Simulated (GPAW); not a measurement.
Consider Cs2O (R-3m).

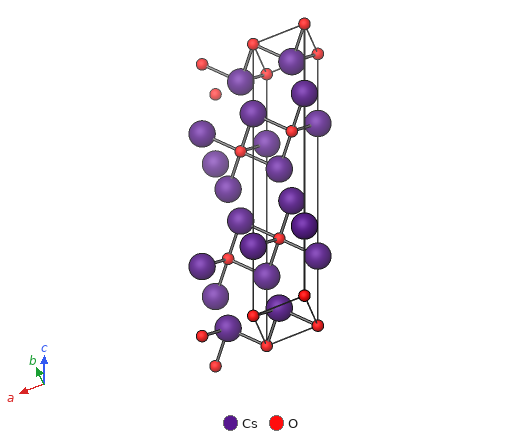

The structure (caesium purple, oxygen red). Bonds to atoms that aren't drawn are left out. 2×1×1 conventional cells are drawn. Some periodic images of atoms are drawn too.

```xyz
3
Lattice="2.1280 1.2286 6.3300 -2.1280 1.2286 6.3300 0.0000 -2.4572 6.3300" Properties=species:S:1:pos:R:3 pbc="T T T"
Cs    0.0000    0.0000   14.1286
Cs    0.0000    0.0000    4.8614
O     0.0000    0.0000    0.0000
```

Absorber: atom 3, with 6 Cs at 2.86 Å (octahedral, site symmetry -3m). Method: GPAW, LDA, full core hole (charged cell), 9-atom cell with 6.8 Å between holes, 3×3×3 k points, dipole transitions, Gaussian full width 0.9 eV up to 4 eV, rising linearly to 3.5 eV at 25 eV.

What does the O K edge look like?

Main maxima up to 24 eV above the zero (height): 2.2 eV (1.03), 4.2 eV (1.25), 6.5 eV (1.90), 10.4 eV (1.15), 14.2 eV (1.10) and 18.2 eV (1.05). A K edge sees empty p states on the absorber. The total-energy difference plus the lowest empty eigenvalue puts the zero at 531.44 eV. One term is added: -8.83 eV, since the hole is spin-paired here and a spin-polarised one costs that much less in the free atom (computed apart). The photon energy is then 522.61 eV. The functional and the charged cell's background leave an error in such absolute values: in the free atom LDA prices this hole 4.1 eV below PBE (computed apart), and PBE is itself good to a few eV.

The O K spectrum (energy from the lowest empty level; intensity scaled to a mean of 1 over the first 20 eV; polarised curves are means over the symmetry-equivalent atoms):

```
E (eV)  isotropic  ε ⊥ c  ε ∥ c
  -2.0       0.00   0.00   0.00
  -0.5       0.00   0.00   0.00
   1.0       0.31   0.35   0.21
   2.5       0.94   0.67   1.47
   4.0       1.19   1.35   0.86
   5.5       1.39   1.24   1.68
   7.0       1.70   1.75   1.59
   8.5       0.69   0.71   0.65
  10.0       1.09   1.11   1.05
  11.5       0.97   1.01   0.90
  13.0       1.03   1.10   0.90
  14.5       1.09   1.02   1.24
  16.0       0.93   0.91   0.97
  17.5       1.02   1.07   0.93
  19.0       1.01   1.03   0.97
  20.5       0.84   0.80   0.93
  22.0       0.85   0.82   0.90
  23.5       0.92   0.92   0.91
  25.0       0.83   0.84   0.81
  26.5       0.76   0.73   0.82
  28.0       0.83   0.80   0.90
  29.5       0.92   0.92   0.90
  31.0       0.86   0.88   0.80
```

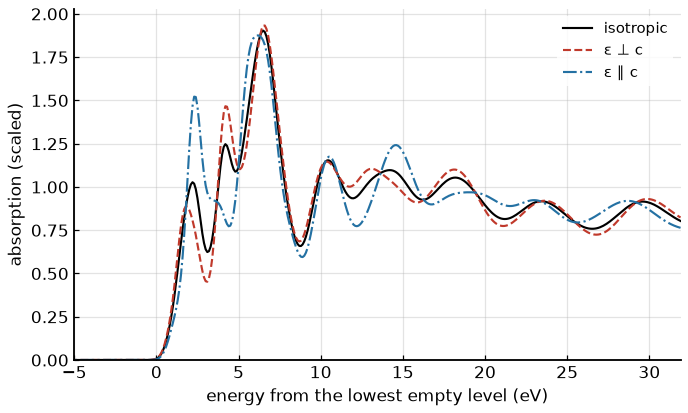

The O K edge.

The mesh is coarse (0.35 Å⁻¹ between points), so small maxima may be mesh ripples. Lifetime broadening is put in by hand, and intensities beyond about 20 eV depend on it and on the partial waves. The structure is a published determination, not relaxed.

Run times and hardware (GPAW, LDA, Cs2O, cutoff 500 eV), all on 2 MPI ranks of Arm Neoverse V2, shared host:

| run | atoms | k-mesh | spectrum's k-mesh | empty bands | core hole | wall time |
| --- | --- | --- | --- | --- | --- | --- |
| SCF | 3 | 7×7×7 | – | – | – | 78 s |
| core-level spectrum | 9 | 2×2×2 | 3×3×3 | 180 | FCH | 4.6 min |

[Banner, clock and machine lines of the logs are left out without a mark of their own.]

[Logs are printed without paths, hosts, clocks, repeated set-up lines and the standing remarks that a program may print on its own settings, such as how far it seeks lower states.]

[Hosts, paths, dates, database ids (printed as entryN), source tags and the programs' standing remarks are cut or masked in the printed files.]

[Lists of maxima count a maximum above −3 eV only where it reaches 4 % of the highest in the window and stands out from its surroundings by 2 % of it (1.5 % where it reaches 55 %); shoulders and weaker maxima are passed over, and of the rest the first, up to two pre-edge ones and the few strongest are named.]
